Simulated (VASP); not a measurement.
# Atoms in TiNCl

TiNCl in the orthorhombic space group Pmmn, with a = 3.275 Å, b = 3.961 Å and c = 8.436 Å. The picture shows the structure after relaxing cell and atoms with PBE in VASP.

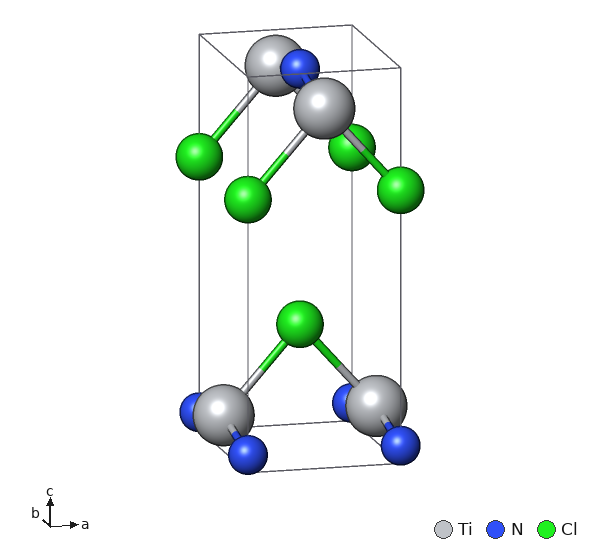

The picture shows more atoms than one cell owns: a corner is shared by eight cells, an edge by four and a face by two. That gives:

| element | place | drawn | share of each | atoms |
| --- | --- | --- | --- | --- |
| Ti | on a face | 4 | 1/2 | 2 |
| N | on an edge | 4 | 1/4 | 1 |
| N | inside | 1 | 1 | 1 |
| Cl | on an edge | 4 | 1/4 | 1 |
| Cl | inside | 1 | 1 | 1 |

So the cell holds 2 Ti, 2 N and 2 Cl, which is two formula units of TiNCl.

Its volume is 109.44 Å³ and the atoms in it weigh 194.65 u, so the density is 194.65 × 1.6605 / 109.44 = 2.95 g/cm³.

Measured cost: 7.8 min on 4 MPI ranks of Intel Xeon Platinum 8259CL at 2.50GHz (Skylake/Cascade Lake), shared host (VASP, cell relaxation, PBE, TiNCl, 6 atoms, k-mesh 6×6×4, cutoff 520 eV).
